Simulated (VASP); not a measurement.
# Band structure of PbO, by element

PbO in the tetragonal space group P4/nmm, with a = 3.960 Å and c = 5.070 Å. A PBE calculation by VASP (a plane-wave cutoff of 460 eV and 6 × 6 × 4 k-points). The size of the dots shows how much of each state lies on each element, as shares of the weight projected on atoms.

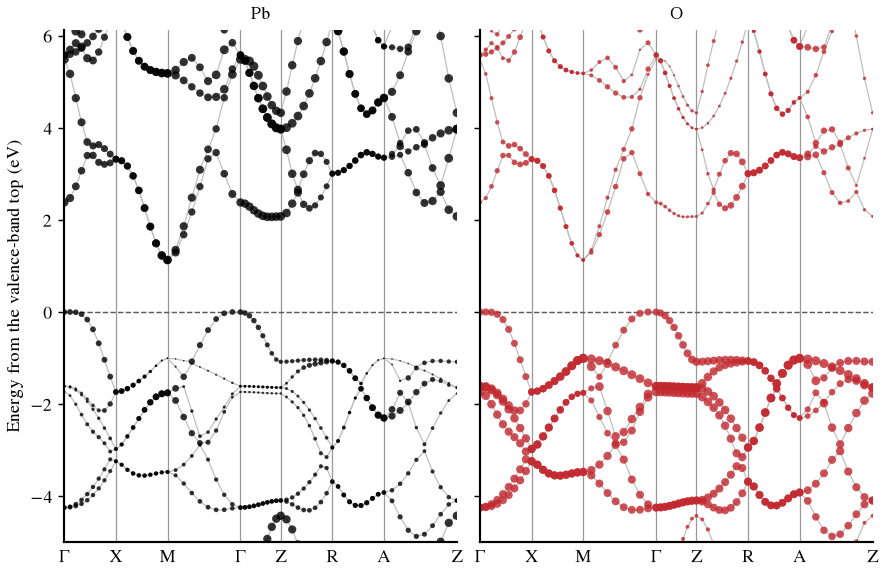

At the valence-band top, between Γ and M (about 11 % of the way from Γ), 61 % of the weight lies on O and 39 % on Pb. At the conduction-band bottom, at M, 84 % of the weight lies on Pb and 16 % on O. On the lines shown, the highest filled state is between Γ and M (about 11 % of the way from Γ), the lowest empty one at M. That makes an indirect gap of 1.13 eV. Vertical transitions start at 2.13 eV, at M. PBE as a rule gives too small a gap, so the measured one is probably larger. The run leaves out spin–orbit coupling, which for Pb splits and shifts bands noticeably.

Cost of the run (VASP, SCF and bands, PBE, PbO, 4 atoms, k-mesh 6×6×4, cutoff 460 eV): 28 s of wall time on 4 MPI ranks of AMD EPYC 9R45 (Zen 5), shared host.
